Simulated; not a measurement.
**GaN (F-43m): Ga_N, q = +1**

Wanted: the geometry of Ga_N at charge +1 in GaN (F-43m), and the states that it brings. We take a cell of 54 host atoms with 1 N taken out and 1 Ga put in.

Calculated with an electronic-structure code; plane-wave PAW DFT, r2SCAN; relaxation and single points of a defect supercell at fixed charge in a uniform background.

## 1. Set-up

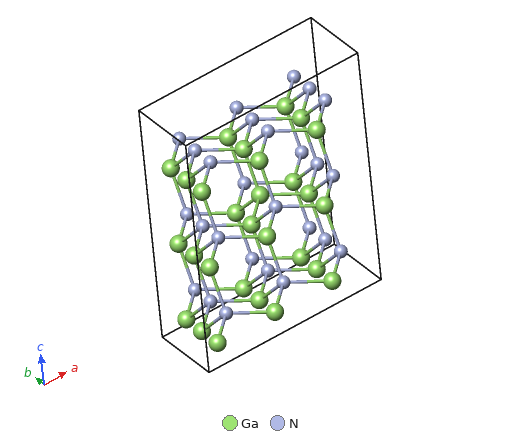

The cell as given, slightly off an axis (gallium green, nitrogen light blue).

The cell holds 54 atoms: 28 Ga and 26 N. Its edges and angles: a = 9.542 Å, b = 9.542 Å, c = 9.542 Å, α = 60.0°, β = 60.0°, γ = 60.0°. It derives from GaN (space group F-43m). Nearest the centre at fractional (0.417, 0.417, 0.417): Ga28 at 0.00 Å, Ga29 at 1.95 Å, Ga45 at 1.95 Å, Ga33 at 1.95 Å, Ga27 at 1.95 Å, N46 at 3.18 Å, N34 at 3.18 Å, N16 at 3.18 Å. The cell carries charge +1.

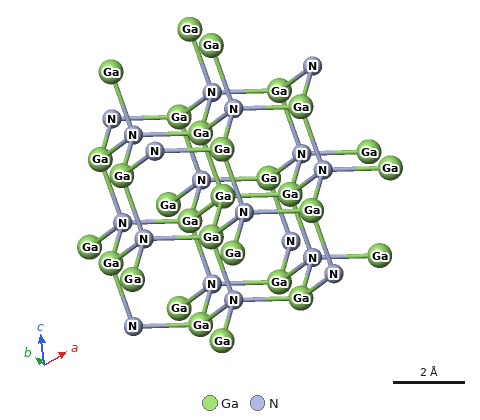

The atoms within 5 Å of the centre.

Structure file:

```xyz
54
Lattice="0.0000 6.7473 6.7473 6.7473 0.0000 6.7473 6.7473 6.7473 0.0000" Properties=species:S:1:pos:R:3 pbc="T T T"
Ga    0.0000    0.0000    0.0000
N     1.1245    1.1245    1.1245
Ga    2.2491    2.2491    0.0000
N     3.3736    3.3736    1.1245
Ga    4.4982    4.4982    0.0000
N     5.6227    5.6227    1.1245
Ga    2.2491    0.0000    2.2491
N     3.3736    1.1245    3.3736
Ga    4.4982    2.2491    2.2491
N     5.6227    3.3736    3.3736
Ga    6.7473    4.4982    2.2491
N     7.8718    5.6227    3.3736
Ga    4.4982    0.0000    4.4982
N     5.6227    1.1245    5.6227
Ga    6.7473    2.2491    4.4982
N     7.8718    3.3736    5.6227
Ga    8.9964    4.4982    4.4982
N    10.1209    5.6227    5.6227
Ga    0.0000    2.2491    2.2491
N     1.1245    3.3736    3.3736
Ga    2.2491    4.4982    2.2491
N     3.3736    5.6227    3.3736
Ga    4.4982    6.7473    2.2491
N     5.6227    7.8718    3.3736
Ga    2.2491    2.2491    4.4982
N     3.3736    3.3736    5.6227
Ga    4.4982    4.4982    4.4982
Ga    5.6227    5.6227    5.6227
Ga    6.7473    6.7473    4.4982
N     7.8718    7.8718    5.6227
Ga    4.4982    2.2491    6.7473
N     5.6227    3.3736    7.8718
Ga    6.7473    4.4982    6.7473
N     7.8718    5.6227    7.8718
Ga    8.9964    6.7473    6.7473
N    10.1209    7.8718    7.8718
Ga    0.0000    4.4982    4.4982
N     1.1245    5.6227    5.6227
Ga    2.2491    6.7473    4.4982
N     3.3736    7.8718    5.6227
Ga    4.4982    8.9964    4.4982
N     5.6227   10.1209    5.6227
Ga    2.2491    4.4982    6.7473
N     3.3736    5.6227    7.8718
Ga    4.4982    6.7473    6.7473
N     5.6227    7.8718    7.8718
Ga    6.7473    8.9964    6.7473
N     7.8718   10.1209    7.8718
Ga    4.4982    4.4982    8.9964
N     5.6227    5.6227   10.1209
Ga    6.7473    6.7473    8.9964
N     7.8718    7.8718   10.1209
Ga    8.9964    8.9964    8.9964
N    10.1209   10.1209   10.1209
```

Known beforehand: the electronic dielectric constant, 6.00, and the static one, 10.56, computed on the host (DFPT, PBEsol, on the r2SCAN cell), and a cell off the functional's own equilibrium shifts the ionic part.

The cell's shortest repeat is 9.5 Å.

Spin is on, and the cell's moment is fixed at 1 μB.

## 2. Relaxation, r2SCAN

Random displacements of about 0.05 Å break the site symmetry at the start, so that the relaxation can reach a distorted minimum if there is one. Forces are taken on a 2×2×2 shifted mesh. The cell holds 1 electron fewer than the neutral one, with a uniform background that keeps it neutral on the whole. The electron count is odd, so at least one spin is unpaired; this run locks the moment at 1 μB.

Input file qp1_M1.relax/input.yaml:

```yaml
crystal:
  lattice:
    - [0.0, 2.24909694, 2.24909694]
    - [2.24909694, 0.0, 2.24909694]
    - [2.24909694, 2.24909694, 0.0]
  atoms:
    - { symbol: Ga, position: [0.0, 0.0, 0.0] }
    - { symbol: "N", position: [0.25, 0.25, 0.25] }
  supercell: [3, 3, 3]
  defects: [{ substitution: { at: 27, symbol: Ga } }]
total_charge: 1
basis:
  ecutwfc: 500
  xc_grid: 2
hamiltonian:
  xc: r2scan
  pseudopotentials: { kind: paw, paw: { folder: soft_1 } }
kpoints:
  mp_grid: { grid: [2, 2, 2], shift: [0.5, 0.5, 0.5] }
magnetization:
  spin_polarized: true
  initial_magnetization: 1
  spin_locking: { lock_magnetization: hard }
scf:
  occupations: { method: fixed }
  max_iter: 60
output:
  forces: true
  charged_corrections: { epsilon: 6.0, static_epsilon: 10.56 }
relax:
  f_tol: 0.02
  max_steps: 80
  random_displacement: { amplitude: 0.05, seed: 7266 }
checkpoint:
  write: "../qp1_M1.relax.run"
  compress: false
  write_wavefunctions: true
  write_every: 100000
```

The run is started by

```bash
$ dft run input.yaml --threads 4 --pin off --max-ram 15073MiB --backend cpu --events-out ev --progress --plain --runs-dir out
```

Numbers of over 12 decimals in the logs are rounded to 6 here.

The log of the run:

```text
[... repeated set-up lines and file paths are left out, and long positions are rounded to six places ...]
Warning: This run holds its total moment fixed (magnetization.spin_locking.lock_magnetization: hard) and mixes its density by anderson or broyden (scf.mixing.algorithm, typed or taken by auto). [...]
Engine: dft, aarch64-unknown-linux-gnu
Pseudopotentials: kind: paw
Pseudopotential: Ga, paw, valence charge 13, recommended cutoff 500 eV (meta_gga), soft_1/Ga.paw
Pseudopotential: N, paw, valence charge 5, recommended cutoff 500 eV (meta_gga), soft_1/N.paw
Functional definition: r2SCAN
  parameter k0 = 0.174
  parameter k1 = 0.065
  parameter a1 = 4.9479
  exchange = r2scan_x(k0 = k0, k1 = k1, a1 = a1)
  correlation = r2scan_c
Crystal: 54 atoms, lattice volume = 614.353 Å³
Basis set: ecut = 500 eV, 15593 PW (Γ), exchange–correlation on 144×144×144 points (8 copies of the dense FFT grid, shifted against one another)
Bands: 301, of which v1, the nominal top of the filled ones, is band 247 counted from 1 (246 counted from 0)
Symmetry: 1 space group operations
k-points: 4 of 8 (time reversal used)
Non-local potential: Ga, projectors of the file, l = 0: 2, l = 1: 2, l = 2: 3, l = 3: 1
Non-local potential: N, projectors of the file, l = 0: 2, l = 1: 2, l = 2: 1
PAW form: soft (Blöchl's): semilocal exchange-correlation on the pseudo side does not see the compensation charge
PAW frozen core: Ga, regenerated for the run's functional (the file was generated under x = pbe(κ = 0.804, μ = 0.219515), c = pbe(β = 0.066725))
PAW frozen core: N, regenerated for the run's functional (the file was generated under x = pbe(κ = 0.804, μ = 0.219515), c = pbe(β = 0.066725))
PAW one-centre angular grid: Ga, 590 points (default); XC on 160 Gauss nodes
PAW one-centre angular grid: N, 302 points (default); XC on 160 Gauss nodes
Initial density: superposition of atomic densities (chi_scale 0.1, normalization cell, long waves kept (reshape's long-wave potential 0.44 eV rms))
Starting moments: Σ|m| = 1 μB on 54 of 54 sites
Initial wavefunctions: pseudopotential atomic-orbital guess
Functional: x = r2scan, c = r2scan; τ floored in thin density (d = 2e-4 eV/Å³)
SCF iter   1: F=—  HF=-116179.850753 eV  |F-HF|=—  |Δ(HF+E_count)|=         —  Δρ=5.74e-2 (↑5.66e-2 ↓5.74e-2)  dr2=7.38e1  dr2_τ=1.58e0  dr2_m=2.66e-2  M=1.000 μB ∫|m|=1.019 μB  β_m=1.20  ethr=3.10e-3  ⟨swp⟩=4.2  Hψ=6441  notcnv=0  defer=408
preconditioner: auto → Resta (q_TF=auto, 2.630 Å⁻¹)  ε∞=4.4  [insulator: Δε(μ)=0.064 eV  Ē_g=18.172 eV  n_scr=168 (ndim 8)  ℏωp=33.3 eV  f_vac=0.000  ε∞_Penn≈4.4]
spin=Collinear: Resta preconditioning applied to the charge; magnetization (m = ρ↑ − ρ↓) channel mixes plain (no charge-response kernel on spin).
SCF iter   2: F=—  HF=-116168.005041 eV  |F-HF|=—  |Δ(HF+E_count)|=    1.18e1  Δρ=3.76e-2 (↑3.76e-2 ↓3.72e-2)  dr2=2.74e1  dr2_τ=7.17e-2  dr2_m=2.18e-2  M=1.000 μB ∫|m|=1.227 μB  β_m=1.20  ethr=3.10e-3  ⟨swp⟩=2.0  Hψ=3966  notcnv=0  defer=406  κ⁻¹=1.0e0(r=1)
SCF iter   3: F=—  HF=-116165.024269 eV  |F-HF|=—  |Δ(HF+E_count)|=    2.98e0  Δρ=1.64e-2 (↑1.58e-2 ↓1.64e-2)  dr2=3.98e0  dr2_τ=2.73e-2  dr2_m=1.75e-2  M=1.000 μB ∫|m|=1.271 μB  β_m=1.20  ethr=3.10e-3  ⟨swp⟩=2.5  Hψ=3939  notcnv=0  defer=417  κ⁻¹=8.6e-2(r=2)
SCF iter   4: F=—  HF=-116164.843565 eV  |F-HF|=—  |Δ(HF+E_count)|=   1.81e-1  Δρ=8.80e-3 (↑8.80e-3 ↓8.71e-3)  dr2=1.12e0  dr2_τ=1.13e-2  dr2_m=1.32e-3  M=1.000 μB ∫|m|=1.191 μB  β_m=1.20  ethr=8.07e-4  ⟨swp⟩=2.0  Hψ=2679  notcnv=0  defer=415  κ⁻¹=1.1e-2(r=3)
SCF iter   5: F=—  HF=-116164.799240 eV  |F-HF|=—  |Δ(HF+E_count)|=   4.43e-2  Δρ=2.58e-3 (↑2.58e-3 ↓2.47e-3)  dr2=1.38e-1  dr2_τ=9.57e-4  dr2_m=1.98e-3  M=1.000 μB ∫|m|=1.161 μB  β_m=1.20  ethr=2.27e-4  ⟨swp⟩=2.0  Hψ=3990  notcnv=0  defer=419  κ⁻¹=2.0e-3(r=4)
SCF iter   6: F=—  HF=-116164.830185 eV  |F-HF|=—  |Δ(HF+E_count)|=   3.09e-2  Δρ=1.84e-3 (↑1.70e-3 ↓1.84e-3)  dr2=6.13e-2  dr2_τ=2.77e-4  dr2_m=3.38e-4  M=1.000 μB ∫|m|=1.158 μB  β_m=1.20  ethr=2.80e-5  ⟨swp⟩=2.0  Hψ=2502  notcnv=0  defer=420  κ⁻¹=4.9e-4(r=5)
SCF iter   7: F=—  HF=-116164.852099 eV  |F-HF|=—  |Δ(HF+E_count)|=   2.19e-2  Δρ=9.14e-4 (↑9.14e-4 ↓8.20e-4)  dr2=9.16e-3  dr2_τ=5.16e-5  dr2_m=1.83e-4  M=1.000 μB ∫|m|=1.175 μB  β_m=1.20  ethr=1.24e-5  ⟨swp⟩=2.8  Hψ=3996  notcnv=0  defer=420  κ⁻¹=1.3e-4(r=6)
SCF iter   8: F=—  HF=-116164.855392 eV  |F-HF|=—  |Δ(HF+E_count)|=   3.29e-3  Δρ=5.25e-4 (↑5.11e-4 ↓5.25e-4)  dr2=3.44e-3  dr2_τ=1.23e-5  dr2_m=1.53e-5  M=1.000 μB ∫|m|=1.170 μB  β_m=1.20  ethr=1.86e-6  ⟨swp⟩=2.0  Hψ=3421  notcnv=0  defer=420  κ⁻¹=3.4e-5(r=7)
SCF iter   9: F=—  HF=-116164.855907 eV  |F-HF|=—  |Δ(HF+E_count)|=   5.15e-4  Δρ=1.75e-4 (↑1.69e-4 ↓1.75e-4)  dr2=3.32e-4  dr2_τ=2.99e-6  dr2_m=1.19e-5  M=1.000 μB ∫|m|=1.170 μB  β_m=1.20  ethr=6.98e-7  ⟨swp⟩=2.0  Hψ=3990  notcnv=0  defer=420  κ⁻¹=7.8e-6(r=8)
SCF iter  10: F=—  HF=-116164.856002 eV  |F-HF|=—  |Δ(HF+E_count)|=   9.57e-5  Δρ=6.16e-5 (↑6.11e-5 ↓6.16e-5)  dr2=3.77e-5  dr2_τ=4.04e-7  dr2_m=1.69e-6  M=1.000 μB ∫|m|=1.173 μB  β_m=1.20  ethr=6.74e-8  ⟨swp⟩=2.0  Hψ=4056  notcnv=0  defer=420  κ⁻¹=3.1e-6(r=8)
SCF iter  11: F=—  HF=-116164.856065 eV  |F-HF|=—  |Δ(HF+E_count)|=   6.24e-5  Δρ=4.46e-5 (↑4.40e-5 ↓4.46e-5)  dr2=1.76e-5  dr2_τ=1.64e-7  dr2_m=9.51e-7  M=1.000 μB ∫|m|=1.174 μB  β_m=1.20  ethr=2.03e-9  ⟨swp⟩=4.0  Hψ=8271  notcnv=0  κ⁻¹=2.3e-6(r=8)
SCF iter  12: F=—  HF=-116164.856109 eV  |F-HF|=—  |Δ(HF+E_count)|=   4.46e-5  Δρ=2.48e-5 (↑2.44e-5 ↓2.48e-5)  dr2=7.21e-6  dr2_τ=6.67e-8  dr2_m=5.97e-7  M=1.000 μB ∫|m|=1.175 μB  β_m=1.20  ethr=2.03e-9  ⟨swp⟩=4.0  Hψ=7028  notcnv=0  κ⁻¹=1.4e-6(r=8)
SCF iter  13: F=—  HF=-116164.856123 eV  |F-HF|=—  |Δ(HF+E_count)|=   1.36e-5  Δρ=1.20e-5 (↑1.20e-5 ↓1.15e-5)  dr2=2.44e-6  dr2_τ=1.82e-8  dr2_m=2.45e-7  M=1.000 μB ∫|m|=1.176 μB  β_m=1.20  ethr=1.46e-9  ⟨swp⟩=4.0  Hψ=7028  notcnv=0  κ⁻¹=6.5e-6(r=8)
SCF iter  14: F=—  HF=-116164.856125 eV  |F-HF|=—  |Δ(HF+E_count)|=   2.47e-6  Δρ=8.59e-6 (↑8.59e-6 ↓7.99e-6)  dr2=1.22e-6  dr2_τ=8.60e-9  dr2_m=1.10e-7  M=1.000 μB ∫|m|=1.177 μB  β_m=1.20  ethr=4.94e-10  ⟨swp⟩=3.5  Hψ=6386  notcnv=0  κ⁻¹=4.5e-6(r=8)
SCF iter  15: F=-116164.856127 eV  HF=-116164.856127 eV  |F-HF|=6.05e-8  |Δ(HF+E_count)|=   2.06e-6  Δρ=4.86e-6 (↑4.75e-6 ↓4.86e-6)  dr2=4.56e-7  dr2_τ=2.51e-9  dr2_m=2.67e-8  M=1.000 μB ∫|m|=1.178 μB  ethr=2.47e-10  ⟨swp⟩=3.6  Hψ=6388  notcnv=0
SCF 1 converged in 15 iterations: F = -116164.856127 eV  dr2 = 4.56e-7
  greatest PAW one-centre occupation: 0.995 electrons in one spin orbital (limit 2), on the Ga atom at site 26 (counted from 0), in its partial waves of l = 2
[...]
SCF iter   2: F=—  HF=-116171.321899 eV  |F-HF|=—  |Δ(HF+E_count)|=   3.83e-4  Δρ=1.61e-4 (↑1.61e-4 ↓1.59e-4)  dr2=2.26e-4  dr2_τ=4.90e-7  dr2_m=2.61e-7  M=1.000 μB ∫|m|=2.060 μB  β_m=1.20  ethr=9.65e-8  ⟨swp⟩=2.0  Hψ=4613  notcnv=0  defer=399  κ⁻¹=1.0e0(r=1)
SCF iter   3: F=—  HF=-116171.321882 eV  |F-HF|=—  |Δ(HF+E_count)|=   1.69e-5  Δρ=8.18e-5 (↑8.05e-5 ↓8.18e-5)  dr2=6.01e-5  dr2_τ=2.92e-7  dr2_m=1.43e-7  M=1.000 μB ∫|m|=2.060 μB  β_m=1.20  ethr=4.58e-8  ⟨swp⟩=2.0  Hψ=3720  notcnv=0  defer=396  κ⁻¹=1.4e-1(r=2)
SCF iter   4: F=—  HF=-116171.321871 eV  |F-HF|=—  |Δ(HF+E_count)|=   1.05e-5  Δρ=2.13e-5 (↑2.13e-5 ↓2.06e-5)  dr2=8.52e-6  dr2_τ=5.86e-8  dr2_m=3.10e-8  M=1.000 μB ∫|m|=2.060 μB  β_m=1.20  ethr=1.22e-8  ⟨swp⟩=2.0  Hψ=3895  notcnv=0  defer=396  κ⁻¹=7.8e-3(r=3)
SCF iter   5: F=—  HF=-116171.321875 eV  |F-HF|=—  |Δ(HF+E_count)|=   3.74e-6  Δρ=1.11e-5 (↑1.11e-5 ↓1.04e-5)  dr2=2.43e-6  dr2_τ=9.12e-9  dr2_m=1.42e-8  M=1.000 μB ∫|m|=2.060 μB  β_m=1.20  ethr=1.73e-9  ⟨swp⟩=2.0  Hψ=3916  notcnv=0  defer=396  κ⁻¹=1.5e-3(r=4)
SCF iter   6: F=—  HF=-116171.321876 eV  |F-HF|=—  |Δ(HF+E_count)|=   6.95e-7  Δρ=7.20e-6 (↑6.52e-6 ↓7.20e-6)  dr2=9.03e-7  dr2_τ=3.45e-9  dr2_m=7.14e-9  M=1.000 μB ∫|m|=2.060 μB  β_m=1.20  ethr=4.94e-10  ⟨swp⟩=2.0  Hψ=2656  notcnv=0  defer=396  κ⁻¹=6.5e-4(r=5)
SCF iter   7: F=—  HF=-116171.321876 eV  |F-HF|=—  |Δ(HF+E_count)|=   3.00e-8  Δρ=1.42e-6 (↑1.37e-6 ↓1.42e-6)  dr2=3.02e-8  dr2_τ=2.82e-10  dr2_m=2.03e-9  M=1.000 μB ∫|m|=2.060 μB  β_m=1.20  ethr=2.03e-11  ⟨swp⟩=2.0  Hψ=7721  notcnv=0  κ⁻¹=9.0e-5(r=6)
SCF iter   8: F=-116171.321876 eV  HF=-116171.321876 eV  |F-HF|=4.72e-8  |Δ(HF+E_count)|=   3.18e-8  Δρ=9.35e-7 (↑9.35e-7 ↓9.22e-7)  dr2=1.23e-8  dr2_τ=8.84e-11  dr2_m=1.16e-10  M=1.000 μB ∫|m|=2.060 μB  ethr=6.13e-12  ⟨swp⟩=3.0  Hψ=5056  notcnv=0
SCF 8 converged in 8 iterations: F = -116171.321876 eV  dr2 = 1.23e-8
relax step   8: F+E_penalty+E_count = -116171.32187578 eV  Δ(F+E_penalty+E_count) = -3.961e-4 eV  max|allowed force component| = 6.108e-3 eV/Å  Δτ_max = 0.0039 Å  (8 SCF iters, accepted)
NSCF: frozen V_eff on 4 k-points
the band table was solved once a step of the walk had ended and its energy, with any forces and stress, was formed, with the checks that follow a solve (9281 applications of the Hamiltonian). They found nothing against the state; [...]
iter 1 solved again at ethr=2.50e-12 eV; its pass at ethr=3.10e-3 eV (dr2=1.23e-8 eV) is discarded
SCF iter   1: F=—  HF=-116171.321876 eV  |F-HF|=—  |Δ(HF+E_count)|=         —  Δρ=9.36e-7 (↑9.36e-7 ↓9.23e-7)  dr2=1.23e-8  dr2_τ=8.86e-11  dr2_m=1.16e-10  M=1.000 μB ∫|m|=2.060 μB  β_m=1.20  ethr=2.50e-12  ⟨swp⟩=2.6  Hψ=8499  notcnv=0
SCF iter   2: F=-116171.321876 eV  HF=-116171.321876 eV  |F-HF|=2.60e-8  |Δ(HF+E_count)|=   2.56e-8  Δρ=7.45e-7 (↑7.27e-7 ↓7.45e-7)  dr2=7.73e-9  dr2_τ=4.79e-11  dr2_m=5.39e-11  M=1.000 μB ∫|m|=2.060 μB  ethr=2.50e-12  ⟨swp⟩=2.6  Hψ=4737  notcnv=0
SCF 9 converged in 2 iterations: F = -116171.321876 eV  dr2 = 7.73e-9
NSCF: frozen V_eff on 4 k-points
the band table was solved once a step of the walk had ended and its energy, with any forces and stress, was formed, with the checks that follow a solve (7106 applications of the Hamiltonian). They found nothing against the state; [...]
SCF converged after 2 iterations
Stability not checked: this state was not tested for a lower state beside it, because the mixer in use, unlike msr1, does not test its closes by its own steps (another_mixer; see scf.mixing.algorithm and scf.lower_state_search)
Magnetization: 1.0000 μB (247.0000 up, 246.0000 down)
Absolute magnetization: 2.0855 μB (∫|ρ↑−ρ↓|, with the PAW one-centre terms)
Spin contamination: 0.6758 ħ² per cell (⟨S²⟩ above its minimum at these occupations)
Per-site moments (μB) at R_I (Å): [(-1.897073120216725e-5, 0.802757), (-0.000183353, 0.801053), (-0.000715252, 0.791061), [... 51 left out ...]
Free energy (F): -116171.321876 eV
Harris-Foulkes:  -116171.321876 eV  (|F-HF|=2.60e-8)
Internal energy: -116171.321876 eV  (E = F + TS)
E sigma→0 (E₀):  -116171.321876 eV
Fermi energy:    11.159196 (↑ 11.150290, ↓ 11.159196) eV
--- Per-component energies (eV) ---
  E_band       = -350.276685
  E_kinetic    = 6483.949850
  E_local      = -38998.961109  (includes V_loc(G=0)·N_el)
  E_nonlocal   = -1568.060674
  E_hartree    = 24928.675938
  E_xc         = -3127.828254
  E_vxc        = -3757.005943  (∫ρ·V_xc dr)
  E_paw        = -59674.799699  (= ΣΔE_a)
  E_vpaw       = -12572.462076  (= ΣTr[D̂ρ^β])
  E_aug_tail   = 0.000581  (compensation charges beyond the density's cutoff)
  E_vtau       = 204.910761  (kinetic-family band-sum trace: ∫τ·v_τ [+ j·A + Jᵃ·Aᵃ] dr)
  E_ewald      = -44195.243995
  E_core_change = -19.054514  (= ΣΔE_core)
  E_smearing   = -0.000000  (= −TS)
  E_closure    = -0.000000  (closes the sum)
  E_deformation_potential = 18.400016  (in the stress; not in F)
  Σ components = -116171.321876   (vs F -116171.321876, Δ=0.00e0)
--- Forces (eV/Å), atoms counted from 1 ---
  atom   1  Ga     0.00001732    -0.00049825     0.00015871
  atom   2  N     -0.00022195    -0.00055969     0.00072876
  [... 9 atoms left out ...]
  atom  12  N     -0.00164415     0.00153271     0.00197948
  [... 3 atoms left out ...]
  atom  16  N      0.00078913    -0.00034186    -0.00083776
  [... 10 atoms left out ...]
  atom  27  Ga     0.00213457     0.00542599     0.00048031
  atom  28  Ga    -0.00480681    -0.00298705    -0.00503083
  atom  29  Ga     0.00225340     0.00395494    -0.00613843
  atom  30  N     -0.00189680    -0.00139070    -0.00062052
  [... 2 atoms left out ...]
  atom  33  Ga     0.00103175     0.00049365     0.00355680
  atom  34  N     -0.00093479    -0.00008417    -0.00151990
  [... 10 atoms left out ...]
  atom  45  Ga    -0.00216713     0.00301787     0.00305171
  atom  46  N     -0.00038479    -0.00043052    -0.00090088
  [... 8 atoms left out ...]
  max |Σ_I F_I| component: 6.62e-3 eV/Å
--- Charged-cell corrections in eV (Makov–Payne, q = +1.000 e, ε = 10.560) ---
  F (periodic)     = -116171.321876  (uncorrected; the corrections below are reported, never added to it)
  E_corr1          = +0.231646  (monopole, q²α_M/2εL)
  F Makov-Payne    = -116171.090230  (F + E_corr1; no measured alignment; for a localised charge, not one spread in a band: unchecked)
  no potential alignment in this run, which stands beside a crystal: run the host's input off dft write-host-input, and read the two finished runs by dft place-levels (neither reads a slab, a wire or a sheet, whose cell leaves a vacuum)
--- Band table (eV; the first three rows and the last of 8) ---
  k-point 0 ↑: bands = ["-7.1435", "-6.6919", "-6.5454", "-6.5300", [... 293 left out ...] "19.3116", "19.3851", "19.4256", "19.7398"]
  k-point 1 ↑: bands = ["-6.9676", "-6.8088", "-6.6670", "-6.6010", [... 293 left out ...] "19.0421", "19.0680", "19.2392", "19.4037"]
  [... further k-points left out ...]
--- Relaxed structure (8 steps of the walk, 8 accepted, 0 SCFs on fresh bases) ---
  F+E_penalty+E_count = -116171.32187578 eV   max|allowed force component| = 6.108e-3 eV/Å
  atoms:
    - { symbol: Ga, position: [-0.000473, 0.000769, 0.000291] }
    - { symbol: N, position: [0.082897, 0.084457, 0.084006] }
    [... 9 atoms left out ...]
    - { symbol: N, position: [0.077043, 0.418392, 0.755074] }
    [... 3 atoms left out ...]
    - { symbol: N, position: [0.076994, 0.755581, 0.417904] }
    [... 10 atoms left out ...]
    - { symbol: Ga, position: [0.320105, 0.320607, 0.319988] }
    - { symbol: Ga, position: [0.414838, 0.418297, 0.417659] }
    - { symbol: Ga, position: [0.320479, 0.319821, 0.707817] }
    - { symbol: N, position: [0.417464, 0.418476, 0.755297] }
    [... 2 atoms left out ...]
    - { symbol: Ga, position: [0.320359, 0.708439, 0.319252] }
    - { symbol: N, position: [0.417429, 0.755812, 0.417931] }
    [... 10 atoms left out ...]
    - { symbol: Ga, position: [0.707175, 0.321055, 0.320589] }
    - { symbol: N, position: [0.754170, 0.418825, 0.418314] }
    [... 8 atoms left out ...]
```

It took 20 min on 4 threads of Arm Neoverse V1, shared host; peak memory 6.2 GiB.

[end of part 1 of 2]

[Logs are printed without paths, hosts, clocks, repeated set-up lines and the standing remarks that a program may print on its own settings, such as how far it seeks lower states.]

[Hosts, paths, dates, database ids (printed as entryN), source tags and the programs' standing remarks are cut or masked in the printed files.]

[A defect's name tells the site on which it was built; relaxed atoms can leave that site.]

[For some hosts the program warned that the k-mesh of the response run may be too coarse for force constants and the static dielectric constant; such warnings are not shown here.]
